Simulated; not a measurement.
# Preparing YOF (P4/nmm) as a host crystal, part 2 of 3

Aim: the runs on the perfect crystal YOF (P4/nmm) that a defect calculation needs first.

Plane-wave PAW DFT, LDA; relaxation of the host's cell and atoms (the session's first sound run).

So far. Step 3 (Dielectric tensors of the host): The principal values of the electronic dielectric tensor are 3.16, 3.64 and 3.64. The principal values of the static dielectric tensor are 9.05, 14.50 and 14.50.

## (4) Primitive cell on a dense mesh

A dense mesh gives the host's converged energy, against which the supercell's sampling is tested.

This step: plane-wave PAW DFT, LDA; single point of the host's primitive cell on a dense mesh.

dense/input.yaml reads:

```yaml
crystal:
  lattice:
    - [3.7707265118, 0.0, 0.0]
    - [0.0, 3.7707265118, 0.0]
    - [0.0, 0.0, 5.3553277103]
  atoms:
    - { symbol: "Y", position: [0.5, 0.0, 0.7131673423] }
    - { symbol: "Y", position: [0.0, 0.5, 0.2868326577] }
    - { symbol: O, position: [0.0, 0.0, 0.5] }
    - { symbol: O, position: [0.5, 0.5, 0.5] }
    - { symbol: F, position: [0.5, 0.5, 0.0] }
    - { symbol: F, position: [0.0, 0.0, 0.0] }
basis:
  ecutwfc: 420
  xc_grid: 2
hamiltonian:
  xc: lda
kpoints:
  mp_grid: { grid: [7, 7, 5] }
scf:
  occupations: { method: fermi_dirac, width: 0.01 }
  max_iter: 80
```

On the command line:

```
$ dft run input.yaml --threads 4 --pin off --max-ram 7536MiB --backend cpu --events-out ev --progress --plain --runs-dir out
```

Numbers of over 12 decimals in the logs are rounded to 6 here.

Output:

```text
[...]
Crystal: 6 atoms, lattice volume = 76.144 Å³
Basis set: ecut = 420 eV, 1465 PW (Γ), exchange–correlation on 54×54×72 points (8 copies of the dense FFT grid, shifted against one another)
Bands: 30, of which v1, the nominal top of the filled ones, is band 24 counted from 1 (23 counted from 0)
Symmetry: 16 space group operations
[...]
k-points: 30 of 245
[...]
SCF iter   1: F=—  HF=-10202.544266 eV  |F-HF|=—  |Δ(HF+E_count)|=         —  Δρ=1.91e-2  dr2=2.25e-1  ethr=1.77e-3  ⟨swp⟩=5.6  Hψ=3802  notcnv=0
[...]
SCF iter   7: F=-10202.485320 eV  HF=-10202.485320 eV  |F-HF|=1.45e-8  |Δ(HF+E_count)|=   1.16e-7  Δρ=6.20e-6  dr2=2.24e-8  ethr=2.08e-10  ⟨swp⟩=3.0  Hψ=2055  notcnv=0
SCF 1 converged in 7 iterations: F = -10202.485320 eV  dr2 = 2.24e-8
[...]
SCF converged after 7 iterations
Free energy (F): -10202.485320 eV
[...]
Internal energy: -10202.485320 eV  (E = F + TS)
E sigma→0 (E₀):  -10202.485320 eV
Fermi energy:    11.129801 eV
[...]
```

Run time: 0.7 s. Hardware: 4 threads of Intel Xeon Platinum 8488C (Sapphire Rapids), shared host; peak memory 0.51 GiB; 2.3 s of CPU time.

## (5) Self-consistent run

This step: plane-wave PAW DFT, LDA; single point of the defect-free supercell, a test of its k-points.

System of this step: YOF (P4/nmm). Symmetry: P4/nmm, No. 129, tetragonal system. Conventional cell: a = 3.771 Å, b = 3.771 Å, c = 5.355 Å, α = 90.00°, β = 90.00°, γ = 90.00°. Nearest to Y lie 4 O at 2.20 Å and 4 F at 2.43 Å. O has 4 Y at 2.20 Å nearest. Nearest to F lie 4 Y at 2.43 Å. Farther neighbours and most contacts between anions are not listed.

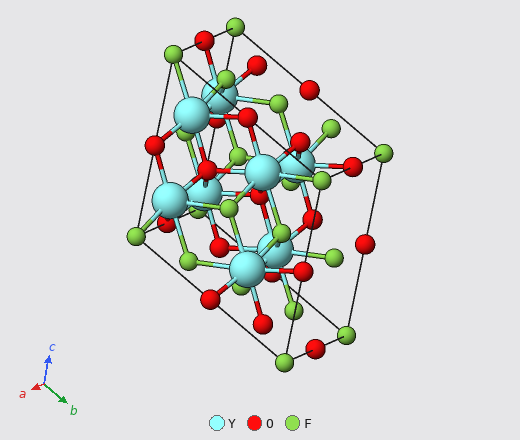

The cell of this step (yttrium teal, oxygen red, fluorine green). Bonds to atoms that aren't drawn are left out. Some periodic images of atoms are drawn too.

pristine.sampling/input.yaml reads:

```yaml
crystal:
  lattice:
    - [-3.7707265118, 3.7707265118, 5.3553277103]
    - [3.7707265118, -3.7707265118, 5.3553277103]
    - [3.7707265118, 3.7707265118, -5.3553277103]
  atoms:
    - { symbol: "Y", position: [0.3565836711, 0.1065836711, 0.75] }
    - { symbol: "Y", position: [0.3565836711, 0.6065836711, 0.25] }
    - { symbol: "Y", position: [0.8565836711, 0.1065836711, 0.25] }
    - { symbol: "Y", position: [0.8565836711, 0.6065836711, 0.75] }
    - { symbol: "Y", position: [0.3934163289, 0.1434163289, 0.25] }
    - { symbol: "Y", position: [0.3934163289, 0.6434163289, 0.75] }
    - { symbol: "Y", position: [0.8934163289, 0.1434163289, 0.75] }
    - { symbol: "Y", position: [0.8934163289, 0.6434163289, 0.25] }
    - { symbol: O, position: [0.25, 0.25, 0.0] }
    - { symbol: O, position: [0.25, 0.75, 0.5] }
    - { symbol: O, position: [0.75, 0.25, 0.5] }
    - { symbol: O, position: [0.75, 0.75, 0.0] }
    - { symbol: O, position: [0.0, 0.0, 0.5] }
    - { symbol: O, position: [0.0, 0.5, 0.0] }
    - { symbol: O, position: [0.5, 0.0, 0.0] }
    - { symbol: O, position: [0.5, 0.5, 0.5] }
    - { symbol: F, position: [0.25, 0.25, 0.5] }
    - { symbol: F, position: [0.25, 0.75, 0.0] }
    - { symbol: F, position: [0.75, 0.25, 0.0] }
    - { symbol: F, position: [0.75, 0.75, 0.5] }
    - { symbol: F, position: [0.0, 0.0, 0.0] }
    - { symbol: F, position: [0.0, 0.5, 0.5] }
    - { symbol: F, position: [0.5, 0.0, 0.5] }
    - { symbol: F, position: [0.5, 0.5, 0.0] }
basis:
  ecutwfc: 420
  xc_grid: 2
hamiltonian:
  xc: lda
kpoints:
  mp_grid: { grid: [1, 1, 1] }
scf:
  occupations: { method: fermi_dirac, width: 0.01 }
  max_iter: 80
```

Output:

```text
[...]
Crystal: 24 atoms, lattice volume = 304.576 Å³
Basis set: ecut = 420 eV, 5961 PW (Γ), exchange–correlation on 108×108×108 points (8 copies of the dense FFT grid, shifted against one another)
Bands: 120, of which v1, the nominal top of the filled ones, is band 96 counted from 1 (95 counted from 0)
Symmetry: 64 space group operations
[...]
k-points: 1
[...]
SCF iter   1: F=—  HF=-40808.551625 eV  |F-HF|=—  |Δ(HF+E_count)|=         —  Δρ=1.48e-2  dr2=4.84e-1  ethr=1.77e-3  ⟨swp⟩=6.0  Hψ=419  notcnv=0  defer=5
[...]
SCF iter   7: F=-40808.424008 eV  HF=-40808.424008 eV  |F-HF|=4.57e-8  |Δ(HF+E_count)|=   6.92e-7  Δρ=4.65e-6  dr2=7.11e-8  ethr=1.59e-10  ⟨swp⟩=2.0  Hψ=211  notcnv=0
SCF 1 converged in 7 iterations: F = -40808.424008 eV  dr2 = 7.11e-8
[...]
SCF converged after 7 iterations
Free energy (F): -40808.424008 eV
[...]
Internal energy: -40808.424008 eV  (E = F + TS)
E sigma→0 (E₀):  -40808.424008 eV
Fermi energy:    11.038996 eV
[...]
```

It took 0.72 s on 4 threads; peak memory 0.53 GiB.

This step gave:

```
energy over dense mesh : 0.06322 eV/atom
```

## (6) Defect free supercell relaxed from its symmetric sites

This cell, the one that will hold the defects, is built from the relaxed host. Its coarser k-points can move the atoms a little, so it is relaxed from the symmetric sites, as the reference for the test of stability.

This step: plane-wave PAW DFT, LDA; relaxation of the defect-free supercell from its symmetric sites.

pristine.symmetric/input.yaml, as its differences from pristine.sampling/input.yaml of step 5:

```diff
@@ -40 +40,12 @@
   max_iter: 80
+output:
+  forces: true
+relax:
+  f_tol: 0.01
+  max_steps: 60
+  escape_saddle: false
+checkpoint:
+  write: "../pristine.symmetric.run"
+  compress: false
+  write_wavefunctions: false
+  write_every: 100000
```

Output:

```text
[...]
Crystal: 24 atoms, lattice volume = 304.576 Å³
Basis set: ecut = 420 eV, 5961 PW (Γ), exchange–correlation on 108×108×108 points (8 copies of the dense FFT grid, shifted against one another)
Bands: 120, of which v1, the nominal top of the filled ones, is band 96 counted from 1 (95 counted from 0)
Symmetry: 64 space group operations
[...]
k-points: 1
[...]
SCF iter   1: F=—  HF=-40808.551625 eV  |F-HF|=—  |Δ(HF+E_count)|=         —  Δρ=1.48e-2  dr2=4.84e-1  ethr=1.77e-3  ⟨swp⟩=6.0  Hψ=419  notcnv=0  defer=5
[...]
SCF iter   6: F=-40808.424008 eV  HF=-40808.424007 eV  |F-HF|=6.20e-7  |Δ(HF+E_count)|=   1.77e-6  Δρ=1.98e-5  dr2=1.87e-6  ethr=1.30e-9  ⟨swp⟩=2.0  Hψ=436  notcnv=0
SCF 1 converged in 6 iterations: F = -40808.424008 eV  dr2 = 1.87e-6
[...]
relax step   1: F+E_penalty+E_count = -40808.42400799 eV  Δ(F+E_penalty+E_count) = +0.000e0 eV  max|allowed force component| = 1.873e-1 eV/Å  Δτ_max = 0.0000 Å  (6 SCF iters, dr2 threshold 2.50e-6 eV, accepted)
[...]
relax step   2: F+E_penalty+E_count = -40808.42723587 eV  Δ(F+E_penalty+E_count) = -3.228e-3 eV  max|allowed force component| = 1.116e-1 eV/Å  Δτ_max = 0.0107 Å  (5 SCF iters, dr2 threshold 2.19e-6 eV, accepted)
relax step   3: F+E_penalty+E_count = -40808.42901336 eV  Δ(F+E_penalty+E_count) = -1.777e-3 eV  max|allowed force component| = 1.322e-4 eV/Å  Δτ_max = 0.0040 Å  (5 SCF iters, dr2 threshold 7.79e-7 eV, accepted)
[...]
SCF iter   2: F=-40808.429013 eV  HF=-40808.429013 eV  |F-HF|=2.60e-9  |Δ(HF+E_count)|=   5.31e-9  Δρ=2.02e-6  dr2=2.19e-8  ethr=3.71e-11  ⟨swp⟩=3.0  Hψ=302  notcnv=0
SCF 4 converged in 2 iterations: F = -40808.429013 eV  dr2 = 2.19e-8
relax step   4: F+E_penalty+E_count = -40808.42901337 eV  Δ(F+E_penalty+E_count) = -1.491e-8 eV  max|allowed force component| = 1.297e-4 eV/Å  Δτ_max = 0.0000 Å  (2 SCF iters, accepted)
SCF converged after 2 iterations
Free energy (F): -40808.429013 eV
[...]
Internal energy: -40808.429013 eV  (E = F + TS)
E sigma→0 (E₀):  -40808.429013 eV
Fermi energy:    11.011838 eV
[...]
--- Forces (eV/Å), atoms counted from 1 ---
  atom   1  Y      0.00000000    -0.00000000     0.00012968
  atom   2  Y      0.00000000     0.00000000     0.00012968
  atom   3  Y      0.00000000     0.00000000     0.00012968
  atom   4  Y      0.00000000    -0.00000000     0.00012968
  atom   5  Y      0.00000000    -0.00000000    -0.00012968
  atom   6  Y      0.00000000    -0.00000000    -0.00012968
  atom   7  Y      0.00000000     0.00000000    -0.00012968
  atom   8  Y      0.00000000     0.00000000    -0.00012968
  atom   9  O     -0.00000000     0.00000000     0.00000000
  atom  10  O     -0.00000000    -0.00000000     0.00000000
  atom  11  O     -0.00000000     0.00000000    -0.00000000
  atom  12  O     -0.00000000    -0.00000000    -0.00000000
  atom  13  O     -0.00000000    -0.00000000    -0.00000000
  atom  14  O     -0.00000000     0.00000000    -0.00000000
  atom  15  O     -0.00000000     0.00000000    -0.00000000
  atom  16  O     -0.00000000     0.00000000     0.00000000
  atom  17  F      0.00000000     0.00000000     0.00000000
  atom  18  F      0.00000000     0.00000000     0.00000000
  atom  19  F      0.00000000    -0.00000000    -0.00000000
  atom  20  F      0.00000000     0.00000000     0.00000000
  atom  21  F      0.00000000    -0.00000000     0.00000000
  atom  22  F      0.00000000    -0.00000000     0.00000000
  atom  23  F      0.00000000    -0.00000000    -0.00000000
  atom  24  F      0.00000000    -0.00000000    -0.00000000
  max |Σ_I F_I| component: 1.63e-19 eV/Å
--- Relaxed structure (4 steps of the walk, 4 accepted, 0 SCFs on fresh bases) ---
  F+E_penalty+E_count = -40808.42901337 eV   max|allowed force component| = 1.297e-4 eV/Å
  atoms:
    - { symbol: Y, position: [0.355959, 0.105959, 0.75] }
    - { symbol: Y, position: [0.355959, 0.605959, 0.250000] }
    - { symbol: Y, position: [0.855959, 0.105959, 0.250000] }
    - { symbol: Y, position: [0.855959, 0.605959, 0.75] }
    - { symbol: Y, position: [0.394041, 0.144041, 0.250000] }
    - { symbol: Y, position: [0.394041, 0.644041, 0.75] }
    - { symbol: Y, position: [0.894041, 0.144041, 0.750000] }
    - { symbol: Y, position: [0.894041, 0.644041, 0.250000] }
    - { symbol: O, position: [0.250000, 0.250000, 0] }
    - { symbol: O, position: [0.250000, 0.75, 0.500000] }
    - { symbol: O, position: [0.75, 0.250000, 0.500000] }
    - { symbol: O, position: [0.75, 0.75, 0] }
    - { symbol: O, position: [0.0, 0.0, 0.500000] }
    - { symbol: O, position: [0.0, 0.500000, 0.0] }
    - { symbol: O, position: [0.500000, 0.0, 0.0] }
    - { symbol: O, position: [0.500000, 0.500000, 0.500000] }
    - { symbol: F, position: [0.250000, 0.250000, 0.500000] }
    - { symbol: F, position: [0.250000, 0.75, 0.0] }
    - { symbol: F, position: [0.75, 0.250000, 0.0] }
    - { symbol: F, position: [0.75, 0.75, 0.500000] }
    - { symbol: F, position: [0, 0, 0] }
    - { symbol: F, position: [0, 0.500000, 0.500000] }
    - { symbol: F, position: [0.500000, 0, 0.500000] }
    - { symbol: F, position: [0.500000, 0.500000, 0] }
```

It took 1.9 s on 4 threads; peak memory 0.56 GiB.

Step by step:

```
step  energy less that of the first step (eV)  largest force component (eV/Å)
   1                                   0.0000                          0.1873
   2                                  -0.0032                          0.1116
   3                                  -0.0050                          0.0001
   4                                  -0.0050                          0.0001
```

Forces are held to the 64 operations that the run works with; a distortion that breaks them can't arise in this run.

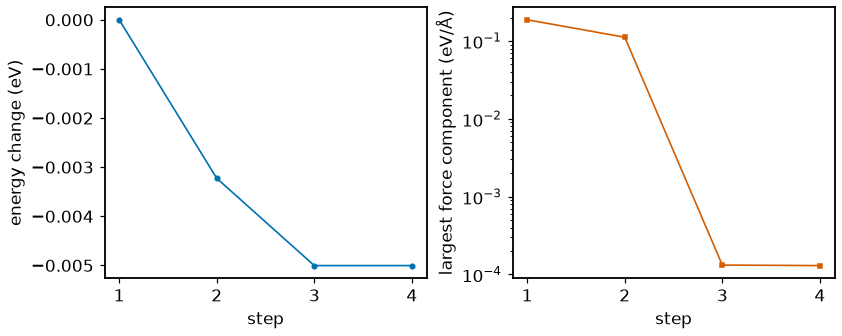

Energy and largest force along the relaxation.

Final coordinates:

```xyz
24
Lattice="-3.7707 3.7707 5.3553 3.7707 -3.7707 5.3553 3.7707 3.7707 -5.3553" Properties=species:S:1:pos:R:3 pbc="T T T"
Y     1.8854    3.7707   -1.5428
Y     1.8854    0.0000    3.8126
Y    -1.8854    3.7707    3.8126
Y     1.8854    3.7707    3.8126
Y     0.0000    1.8854    1.5428
Y     3.7707    1.8854    1.5428
Y     0.0000    5.6561    1.5428
Y     0.0000    1.8854    6.8981
O     0.0000    0.0000    2.6777
O     3.7707    0.0000    2.6777
O     0.0000    3.7707    2.6777
O     0.0000    0.0000    8.0330
O     1.8854    1.8854   -2.6777
O     1.8854   -1.8854    2.6777
O    -1.8854    1.8854    2.6777
O     1.8854    1.8854    2.6777
F     1.8854    1.8854    0.0000
F     1.8854   -1.8854    5.3553
F    -1.8854    1.8854    5.3553
F     1.8854    1.8854    5.3553
F     0.0000    0.0000    0.0000
F     3.7707    0.0000    0.0000
F     0.0000    3.7707    0.0000
F     0.0000    0.0000    5.3553
```

The relaxation ends 0.2 meV an atom lower, with a largest force component of 1.3e-4 eV/Å.

[end of part 2 of 3]

[Logs are printed without paths, hosts, clocks, repeated set-up lines and the standing remarks that a program may print on its own settings, such as how far it seeks lower states.]

[Hosts, paths, dates, database ids (printed as entryN), source tags and the programs' standing remarks are cut or masked in the printed files.]

[Runs of the host that timed out are not shown.]

[For some hosts the program warned that the k-mesh of the response run may be too coarse for force constants and the static dielectric constant; such warnings are not always shown.]
